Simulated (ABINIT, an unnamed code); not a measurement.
# SrCl2 (Fm-3m): G0W0 with ABINIT, start to end, part 2 of 3

Aim: the G0W0 gap of SrCl2 (Fm-3m) on PBE, step by step.

ABINIT 10.8.3.22 (patched build); PBE and many-body steps on it, plane waves. Known limits of the many-body steps: not at the basis limit; no spin-orbit coupling; coarse k mesh.

So far. Step 2 (Ground state): The gap is indirect, with the least direct gap 0.17 eV higher.

### Step 3. Bands along the symmetry lines

Level of this step: DFT, PBE, plane waves, norm-conserving pseudopotentials (ABINIT).

The cheap functional maps the bands first; the places of the edges decide which points the dearer methods must see.

Input file run.abi:

```
acell 3*1.0 Angstrom
rprim 
  -0.000000000000 3.488350000000 3.488350000000
  3.488350000000 -0.000000000000 3.488350000000
  3.488350000000 3.488350000000 -0.000000000000
ntypat 2
znucl 38 17
natom 3
typat 1 2 2
xred 
  0.000000000000 0.000000000000 0.000000000000
  0.250000000000 0.250000000000 0.250000000000
  0.750000000000 0.750000000000 0.750000000000
pp_dirpath "pseudos"
pseudos "Sr.upf, Cl.upf"
ecut 28
iscf -2
irdden 1
kptopt 0
nkpt 50
kpt 
  0.00000000 0.00000000 0.00000000
  0.06250000 0.00000000 0.06250000
  0.12500000 0.00000000 0.12500000
  0.18750000 0.00000000 0.18750000
  0.25000000 0.00000000 0.25000000
  0.31250000 0.00000000 0.31250000
  0.37500000 0.00000000 0.37500000
  0.43750000 0.00000000 0.43750000
  0.50000000 0.00000000 0.50000000
  0.51562500 0.03125000 0.51562500
  0.53125000 0.06250000 0.53125000
  0.54687500 0.09375000 0.54687500
  0.56250000 0.12500000 0.56250000
  0.57812500 0.15625000 0.57812500
  0.59375000 0.18750000 0.59375000
  0.60937500 0.21875000 0.60937500
  0.62500000 0.25000000 0.62500000
  0.37500000 0.37500000 0.75000000
  0.32812500 0.32812500 0.65625000
  0.28125000 0.28125000 0.56250000
  0.23437500 0.23437500 0.46875000
  0.18750000 0.18750000 0.37500000
  0.14062500 0.14062500 0.28125000
  0.09375000 0.09375000 0.18750000
  0.04687500 0.04687500 0.09375000
  0.00000000 0.00000000 0.00000000
  0.06250000 0.06250000 0.06250000
  0.12500000 0.12500000 0.12500000
  0.18750000 0.18750000 0.18750000
  0.25000000 0.25000000 0.25000000
  0.31250000 0.31250000 0.31250000
  0.37500000 0.37500000 0.37500000
  0.43750000 0.43750000 0.43750000
  0.50000000 0.50000000 0.50000000
  0.50000000 0.46875000 0.53125000
  0.50000000 0.43750000 0.56250000
  0.50000000 0.40625000 0.59375000
  0.50000000 0.37500000 0.62500000
  0.50000000 0.34375000 0.65625000
  0.50000000 0.31250000 0.68750000
  0.50000000 0.28125000 0.71875000
  0.50000000 0.25000000 0.75000000
  0.50000000 0.21875000 0.71875000
  0.50000000 0.18750000 0.68750000
  0.50000000 0.15625000 0.65625000
  0.50000000 0.12500000 0.62500000
  0.50000000 0.09375000 0.59375000
  0.50000000 0.06250000 0.56250000
  0.50000000 0.03125000 0.53125000
  0.50000000 0.00000000 0.50000000
istwfk *1
nband 19
nbdbuf 2
tolwfr 1e-08
nstep 40
prtwf 0
prtvol 0
indata_prefix "in"
outdata_prefix "out"
tmpdata_prefix "tmp"
```

On the command line:

```sh
> abinit run.abi > log
```

Numbers of over 12 decimals in the logs are rounded to 6 here.

Log:

```text
.Version 10.8.3.22 of ABINIT. v10.8.2 released Aug 2026.

 Symmetries : space group Fm -3 m (#225); Bravais cF (face-center cubic)
[... echo of the input left out ...]
== DATASET  1 ==================================================================
-   mpi_nproc: 1, omp_nthreads: -1 (-1 if OMP is not activated)

--- !DatasetInfo
iteration_state: {dtset: 1, }
dimensions: {natom: 3, nkpt: 50, mband: 19, nsppol: 1, nspinor: 1, nspden: 1, mpw: 4088, }
cutoff_energies: {ecut:  28.0, pawecutdg:  -1.0, }
electrons: {nelect:   2.40000000E+01, charge:   0.00000000E+00, occopt:   1.00000000E+00, tsmear:   1.00000000E-02, }

 Real(R)+Recip(G) space primitive vectors, cartesian coordinates (Bohr,Bohr^-1):
 R(1)=  0.0000000  6.5920261  6.5920261  G(1)= -0.0758492  0.0758492  0.0758492
 R(2)=  6.5920261  0.0000000  6.5920261  G(2)=  0.0758492 -0.0758492  0.0758492
 R(3)=  6.5920261  6.5920261  0.0000000  G(3)=  0.0758492  0.0758492 -0.0758492
 Unit cell volume ucvol=  5.7291047E+02 bohr^3
 Angles (23,13,12)=  6.00000000E+01  6.00000000E+01  6.00000000E+01 degrees

 getcut: wavevector=  0.0000  0.0000  0.0000  ngfft=  48  48  48
         ecut(hartree)=     28.000   => boxcut(ratio)=   2.16154

--- Pseudopotential description ------------------------------------------------
- Sr Generated using ONCVPSP code by D. R. Hamann
- 38.00000  10.00000  171031                  znucl, zion, pspdat
12 -101130 2 -1 1834                          pspcod,pspxc,lmax,lloc,mmax
     nproj     2     2     2
  pspatm : epsatm=   12.84204793
         --- l  ekb(1:nproj) -->
             0    9.951127    1.027824
             1    7.382610    1.665143
             2    4.168853    0.950057
 pspatm: atomic psp has been read  and splines computed

- Cl Generated using ONCVPSP code by D. R. Hamann
- 17.00000   7.00000  171031                  znucl, zion, pspdat
12 -101130 2 -1 1028                          pspcod,pspxc,lmax,lloc,mmax
     nproj     2     2     2
  pspatm : epsatm=    9.12776517
         --- l  ekb(1:nproj) -->
[...]
pspatm: atomic psp has been read  and splines computed

--------------------------------------------------------------------------------

================================================================================
 prteigrs : about to open file out_EIG
 Non-SCF case, kpt    1 (  0.00000  0.00000  0.00000), residuals and eigenvalues=
  3.02E-09  1.38E-09  2.24E-09  4.09E-09  2.96E-09  7.20E-09  3.93E-09  4.65E-09
  7.03E-09  3.68E-09  5.10E-09  4.60E-09  7.50E-09  7.63E-09  8.44E-09  3.04E-09
[...]
-1.1454E+00 -4.8351E-01 -4.8351E-01 -4.8351E-01 -4.2746E-01 -3.9632E-01
 -1.6493E-02 -1.6493E-02 -1.6493E-02  4.9003E-02  4.9003E-02  4.9003E-02
  2.5763E-01  2.8575E-01  2.8575E-01  3.9110E-01  3.9110E-01  3.9110E-01
  4.0439E-01
 Non-SCF case, kpt    2 (  0.06250  0.00000  0.06250), residuals and eigenvalues=
  3.52E-09  2.57E-09  1.39E-09  3.44E-09  3.98E-09  3.94E-09  3.99E-09  6.65E-09
[...]
4.0269E-01
 Non-SCF case, kpt    3 (  0.12500  0.00000  0.12500), residuals and eigenvalues=
[...]
3.9719E-01
[...]
Non-SCF case, kpt   49 (  0.50000  0.03125  0.53125), residuals and eigenvalues=
[...]
4.2664E-01
 Non-SCF case, kpt   50 (  0.50000  0.00000  0.50000), residuals and eigenvalues=
[...]
-3.9631E-02 -7.4484E-03 -7.4484E-03  4.6723E-02  4.6723E-02  6.1281E-02
  2.6384E-01  3.2051E-01  3.4190E-01  3.5597E-01  3.5597E-01  3.7894E-01
  4.2819E-01

--- !ResultsGS
iteration_state: {dtset: 1, }
comment   : Summary of ground state results
lattice_vectors:
- [ -0.0000000,   6.5920261,   6.5920261, ]
- [  6.5920261,  -0.0000000,   6.5920261, ]
- [  6.5920261,   6.5920261,  -0.0000000, ]
lattice_lengths: [   9.32253,    9.32253,    9.32253, ]
lattice_angles: [ 60.000,  60.000,  60.000, ] # degrees, (23, 13, 12)
lattice_volume:   5.7291047E+02
convergence: {deltae:  0.000E+00, res2:  0.000E+00, residm:  9.997E-09, diffor:  0.000E+00, }
etotal    :  -6.73065213E+01
entropy   :   0.00000000E+00
fermie    :   6.12810147E-02
cartesian_stress_tensor: null
pressure_GPa: null
xred      :
- [  0.0000E+00,   0.0000E+00,   0.0000E+00, Sr]
- [  2.5000E-01,   2.5000E-01,   2.5000E-01, Cl]
- [  7.5000E-01,   7.5000E-01,   7.5000E-01, Cl]
cartesian_forces: null
force_length_stats: {min: null, max: null, mean: null, }

 Integrated electronic density in atomic spheres:
 ------------------------------------------------
 Atom  Sphere_radius  Integrated_density
[...]
================================================================================

 ----iterations are completed or convergence reached----

 Mean square residual over all n,k,spin=   53.254E-10; max=  99.974E-10
 reduced coordinates (array xred) for    3 atoms
[...]
cartesian coordinates (angstrom) at end:
    1      0.000000     0.000000     0.000000
    2      1.744175     1.744175     1.744175
    3      5.232525     5.232525     5.232525
 length scales=  1.889726125908  1.889726125908  1.889726125908 bohr
              =  1.000000000000  1.000000000000  1.000000000000 angstroms
 prteigrs : about to open file out_EIG
 Eigenvalues (hartree) for nkpt=  50  k points:
 kpt#   1, nband= 19, wtk=  1.00000, kpt=  0.0000  0.0000  0.0000 (reduced coord)
[...]
kpt#   2, nband= 19, wtk=  1.00000, kpt=  0.0625  0.0000  0.0625 (reduced coord)
[...]
kpt#   3, nband= 19, wtk=  1.00000, kpt=  0.1250  0.0000  0.1250 (reduced coord)
[...]
kpt#  49, nband= 19, wtk=  1.00000, kpt=  0.5000  0.0313  0.5313 (reduced coord)
[...]
0.35613    0.38222    0.42664
 kpt#  50, nband= 19, wtk=  1.00000, kpt=  0.5000  0.0000  0.5000 (reduced coord)
  -1.14529   -0.49651   -0.48474   -0.48474   -0.40740   -0.39933   -0.03963   -0.00745
  -0.00745    0.04672    0.04672    0.06128    0.26384    0.32051    0.34190    0.35597
   0.35597    0.37894    0.42819

== END DATASET(S) ==============================================================
================================================================================

 -outvars: echo values of variables after computation  --------
            nband          19
             nkpt          50
          spgroup         225
 [... the other variables as echoed above ...]

 Calculation completed.
```

Numbers from this step:

```yaml
gap: 5.343 eV
k_of_the_valence_top: 0.5, 0, 0.5
k_of_the_conduction_bottom: 0, 0, 0
least_direct_gap: 5.512 eV
```

The gap is 5.343 eV, as in the run before at this level.

Electronic bands along the path, in eV, zero at the top of the highest filled band:

```csv
point,band 9,band 10,band 11,band 12,band 13,band 14,band 15,band 16
Γ,-2.12,-0.33,-0.33,-0.33,5.34,6.11,6.11,8.97
X,-1.87,-0.40,-0.40,0.00,5.51,7.05,7.64,8.02
U,-1.71,-0.71,-0.53,-0.11,5.96,7.14,7.35,7.60
jump to K,-1.71,-0.71,-0.53,-0.11,5.96,7.14,7.35,7.60
Γ,-2.12,-0.33,-0.33,-0.33,5.34,6.11,6.11,8.97
L,-1.49,-1.31,-1.04,-1.04,6.73,6.73,7.53,7.85
W,-1.21,-1.21,-0.31,-0.10,6.24,7.02,7.23,7.23
X,-1.87,-0.40,-0.40,0.00,5.51,7.05,7.64,8.02
```

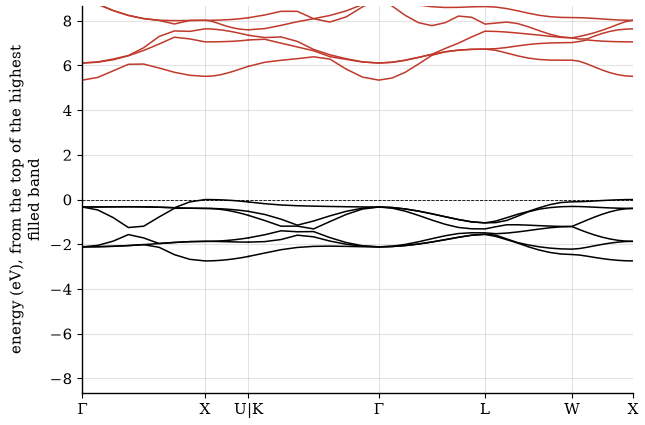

Electronic bands along the path; lines of filled and empty bands in two colours.

### Step 4. Empty states on the mesh, 2×2×2 mesh, 163 bands

The sums over transitions need many empty states on a uniform mesh; this step solves for them.

Input file run.abi:

```
acell 3*1.0 Angstrom
rprim 
  -0.000000000000 3.488350000000 3.488350000000
  3.488350000000 -0.000000000000 3.488350000000
  3.488350000000 3.488350000000 -0.000000000000
ntypat 2
znucl 38 17
natom 3
typat 1 2 2
xred 
  0.000000000000 0.000000000000 0.000000000000
  0.250000000000 0.250000000000 0.250000000000
  0.750000000000 0.750000000000 0.750000000000
pp_dirpath "pseudos"
pseudos "Sr.upf, Cl.upf"
ecut 28
ngkpt 2 2 2
nshiftk 1
shiftk 0 0 0
kptopt 1
chksymbreak 0
iscf -2
irdden 1
istwfk *1
nband 163
nbdbuf 14
tolwfr 1e-09
nstep 60
prtvol 0
indata_prefix "in"
outdata_prefix "out"
tmpdata_prefix "tmp"
```

On the command line:

```sh
> abinit run.abi > log
```

Log:

```text
.Version 10.8.3.22 of ABINIT. v10.8.2 released Aug 2026.

 Symmetries : space group Fm -3 m (#225); Bravais cF (face-center cubic)
[... echo of the input left out ...]
== DATASET  1 ==================================================================
-   mpi_nproc: 1, omp_nthreads: -1 (-1 if OMP is not activated)

--- !DatasetInfo
iteration_state: {dtset: 1, }
dimensions: {natom: 3, nkpt: 3, mband: 163, nsppol: 1, nspinor: 1, nspden: 1, mpw: 4088, }
cutoff_energies: {ecut:  28.0, pawecutdg:  -1.0, }
electrons: {nelect:   2.40000000E+01, charge:   0.00000000E+00, occopt:   1.00000000E+00, tsmear:   1.00000000E-02, }

 Real(R)+Recip(G) space primitive vectors, cartesian coordinates (Bohr,Bohr^-1):
 R(1)=  0.0000000  6.5920261  6.5920261  G(1)= -0.0758492  0.0758492  0.0758492
 R(2)=  6.5920261  0.0000000  6.5920261  G(2)=  0.0758492 -0.0758492  0.0758492
 R(3)=  6.5920261  6.5920261  0.0000000  G(3)=  0.0758492  0.0758492 -0.0758492
 Unit cell volume ucvol=  5.7291047E+02 bohr^3
 Angles (23,13,12)=  6.00000000E+01  6.00000000E+01  6.00000000E+01 degrees

 getcut: wavevector=  0.0000  0.0000  0.0000  ngfft=  48  48  48
         ecut(hartree)=     28.000   => boxcut(ratio)=   2.16154

--- Pseudopotential description ------------------------------------------------
- Sr Generated using ONCVPSP code by D. R. Hamann
- 38.00000  10.00000  171031                  znucl, zion, pspdat
12 -101130 2 -1 1834                          pspcod,pspxc,lmax,lloc,mmax
     nproj     2     2     2
  pspatm : epsatm=   12.84204793
         --- l  ekb(1:nproj) -->
             0    9.951127    1.027824
             1    7.382610    1.665143
             2    4.168853    0.950057
 pspatm: atomic psp has been read  and splines computed

- Cl Generated using ONCVPSP code by D. R. Hamann
- 17.00000   7.00000  171031                  znucl, zion, pspdat
12 -101130 2 -1 1028                          pspcod,pspxc,lmax,lloc,mmax
     nproj     2     2     2
  pspatm : epsatm=    9.12776517
         --- l  ekb(1:nproj) -->
[...]
pspatm: atomic psp has been read  and splines computed

--------------------------------------------------------------------------------

================================================================================
 prteigrs : about to open file out_EIG
 Non-SCF case, kpt    1 (  0.00000  0.00000  0.00000), residuals and eigenvalues=
  3.50E-10  7.40E-11  8.62E-11  1.13E-10  4.25E-10  5.23E-10  3.61E-10  4.99E-10
  8.31E-10  4.87E-11  2.98E-10  6.95E-10  4.77E-11  4.14E-10  7.85E-10  2.13E-10
  4.49E-10  9.04E-10  7.10E-11  4.63E-10  9.25E-10  9.00E-11  8.80E-10  8.50E-10
[...]
-1.1454E+00 -4.8351E-01 -4.8351E-01 -4.8351E-01 -4.2746E-01 -3.9632E-01
 -1.6493E-02 -1.6493E-02 -1.6493E-02  4.9003E-02  4.9003E-02  4.9003E-02
  2.5763E-01  2.8575E-01  2.8575E-01  3.9110E-01  3.9110E-01  3.9110E-01
[...]
2.8125E+00  2.8125E+00  2.8429E+00  2.8429E+00  2.8429E+00  2.9177E+00
  2.9178E+00  2.9183E+00  2.9353E+00  2.9363E+00  2.9376E+00  2.9384E+00
  2.9453E+00
 prteigrs : prtvol=0 or 1, do not print more k-points.

--- !ResultsGS
iteration_state: {dtset: 1, }
comment   : Summary of ground state results
lattice_vectors:
- [ -0.0000000,   6.5920261,   6.5920261, ]
- [  6.5920261,  -0.0000000,   6.5920261, ]
- [  6.5920261,   6.5920261,  -0.0000000, ]
lattice_lengths: [   9.32253,    9.32253,    9.32253, ]
lattice_angles: [ 60.000,  60.000,  60.000, ] # degrees, (23, 13, 12)
lattice_volume:   5.7291047E+02
convergence: {deltae:  0.000E+00, res2:  0.000E+00, residm:  9.926E-10, diffor:  0.000E+00, }
etotal    :  -6.73065213E+01
entropy   :   0.00000000E+00
fermie    :   6.12810147E-02
cartesian_stress_tensor: null
pressure_GPa: null
xred      :
- [  0.0000E+00,   0.0000E+00,   0.0000E+00, Sr]
- [  2.5000E-01,   2.5000E-01,   2.5000E-01, Cl]
- [  7.5000E-01,   7.5000E-01,   7.5000E-01, Cl]
cartesian_forces: null
force_length_stats: {min: null, max: null, mean: null, }

 Integrated electronic density in atomic spheres:
 ------------------------------------------------
 Atom  Sphere_radius  Integrated_density
[...]
================================================================================

 ----iterations are completed or convergence reached----

 Mean square residual over all n,k,spin=   42.663E-11; max=  99.258E-11
 reduced coordinates (array xred) for    3 atoms
[...]
0.750000000000      0.750000000000      0.750000000000

 cartesian coordinates (angstrom) at end:
    1      0.000000     0.000000     0.000000
    2      1.744175     1.744175     1.744175
    3      5.232525     5.232525     5.232525
 length scales=  1.889726125908  1.889726125908  1.889726125908 bohr
              =  1.000000000000  1.000000000000  1.000000000000 angstroms
 prteigrs : about to open file out_EIG
 Eigenvalues (hartree) for nkpt=   3  k points:
 kpt#   1, nband=163, wtk=  0.12500, kpt=  0.0000  0.0000  0.0000 (reduced coord)
[...]
2.64195    2.68519    2.68519    2.68519    2.77694    2.80786    2.81252    2.81252
   2.84292    2.84292    2.84292    2.91767    2.91780    2.91829    2.93530    2.93631
   2.93764    2.93837    2.94532
 prteigrs : prtvol=0 or 1, do not print more k-points.

== END DATASET(S) ==============================================================
================================================================================

 -outvars: echo values of variables after computation  --------
            nband         163
             nkpt           3
          spgroup         225
 [... the other variables as echoed above ...]

 Calculation completed.
```

Numbers from this step:

- gap: 5.343 eV
- k of the valence top: 0.5, 0.5, 0
- k of the conduction bottom: 0, 0, 0
- least direct gap: 5.512 eV
- k points computed: 3
- lowest point of the top converged band, above the valence top: 73.8969 eV

On this mesh the gap is 5.343 eV.

### Step 5. Screening, 2×2×2 mesh, 149 bands, screening to 176.9 eV

The RPA dielectric matrix is built and inverted for each q.

This step: RPA screening on PBE, plane waves, norm-conserving pseudopotentials.

Changes to run.abi since step 4:

```diff
@@ -21,10 +21,11 @@
 chksymbreak 0
-iscf -2
-irdden 1
 istwfk *1
-nband 163
-nbdbuf 14
-tolwfr 1e-09
-nstep 60
-prtvol 0
+occopt 1
+irdwfk 1
+optdriver 3
+nband 149
+ecuteps 6.5
+inclvkb 2
+awtr 1
+symchi 1
 indata_prefix "in"
```

On the command line:

```sh
> abinit run.abi > log
```

Log:

```text
.Version 10.8.3.22 of ABINIT. v10.8.2 released Aug 2026.

 Symmetries : space group Fm -3 m (#225); Bravais cF (face-center cubic)
[... echo of the input left out ...]
== DATASET  1 ==================================================================
-   mpi_nproc: 1, omp_nthreads: -1 (-1 if OMP is not activated)

--- !DatasetInfo
iteration_state: {dtset: 1, }
dimensions: {natom: 3, nkpt: 3, mband: 149, nsppol: 1, nspinor: 1, nspden: 1, mpw: 4088, }
cutoff_energies: {ecut:  28.0, pawecutdg:  -1.0, }
electrons: {nelect:   2.40000000E+01, charge:   0.00000000E+00, occopt:   1.00000000E+00, tsmear:   1.00000000E-02, }

 SCREENING: Calculation of the susceptibility and dielectric matrices

 Based on a program developped by R.W. Godby, V. Olevano, G. Onida, and L. Reining.
 Incorporated in ABINIT by V. Olevano, G.-M. Rignanese, and M. Torrent.
.Using double precision arithmetic ; gwpc =  8

[... cell and pseudopotentials left out ...]
--------------------------------------------------------------------------------

 ==== K-mesh for the wavefunctions ====
 Number of points in the irreducible wedge :     3
[... list of points left out ...]
 Together with 48 symmetry operations and time-reversal symmetry
 yields     8 points in the full Brillouin Zone.

 ==== Q-mesh for the screening function ====
 Number of points in the irreducible wedge :     3
[... list of points left out ...]
 Together with 48 symmetry operations and time-reversal symmetry
 yields     8 points in the full Brillouin Zone.

 setmesh: FFT mesh size selected  =    36x   36x   36
          total number of points  =        46656

 vcoul_init : cutoff-mode = AUXILIARY_FUNCTION
 q-points for optical limit:   1
     1)      0.000010    0.000020    0.000030

- screening: taking advantage of time-reversal symmetry
- Maximum band index for partially occupied states nbvw = 12
- Remaining bands to be divided among processors   nbcw = 137
- Number of bands treated by each node ~137

 Number of electrons calculated from density =   24.0000; Expected =   24.0000
 average of density, n =  0.041891
 r_s =    1.7862
 omega_plasma =   19.7432 [eV]

 calculating chi0 at frequencies [eV] :
  1    0.000000E+00    0.000000E+00
  2    0.000000E+00    1.974321E+01

--------------------------------------------------------------------------------
  q-point number  1        q = ( 0.000000, 0.000000, 0.000000) [r.l.u.]
--------------------------------------------------------------------------------
[... chi0 elements left out ...]
 For q-point:  0.000010 0.000020 0.000030
  dielectric constant =   2.8656
  dielectric constant without local fields =   3.3738

  Average fulfillment of the sum rule on Im[epsilon] for q-point    1 :     77.27  [%]
[... wings left out ...]
  q-point number  2        q = ( 0.500000, 0.000000, 0.000000) [r.l.u.]
--------------------------------------------------------------------------------
[... chi0 elements left out ...]
  Average fulfillment of the sum rule on Im[epsilon] for q-point    2 :     81.21  [%]

 [... 1 further q-points ...]
```

This step gave:

```
ε∞ with local fields, on this mesh, along the program's q direction : 2.866
the same without local fields                                       : 3.374
plasma frequency                                                    : 19.74 eV
plane waves in the screening matrix                                 : 459
```

Local fields lower ε∞ by 15 %. On a Γ-centred mesh this coarse the value itself is usually too large, while a short band sum pulls it down.

(Continued in part 3 of 3.)

[Paths, hosts, dates, memory and timing lines, banners, echoed tables and standing remarks are left out of the program output.]

[Logs are printed without paths, hosts, clocks, repeated set-up lines and the standing remarks that a program may print on its own settings, such as how far it seeks lower states.]

[Runs of the session that timed out or met a known fault of the program may be left out.]

[Hosts, paths, dates, database ids (printed as entryN), source tags and the programs' standing remarks are cut or masked in the printed files.]

[G0W0 gaps are taken among the corrected bands and points alone; a level outside them can change the order at an edge.]

[Where the unnamed code stands beside ABINIT at settings called matched, ABINIT's density can come from a denser mesh and the files from another edition; pairs whose starting gaps differed by over 0.03 eV were left out, so agreement reads better than it is.]
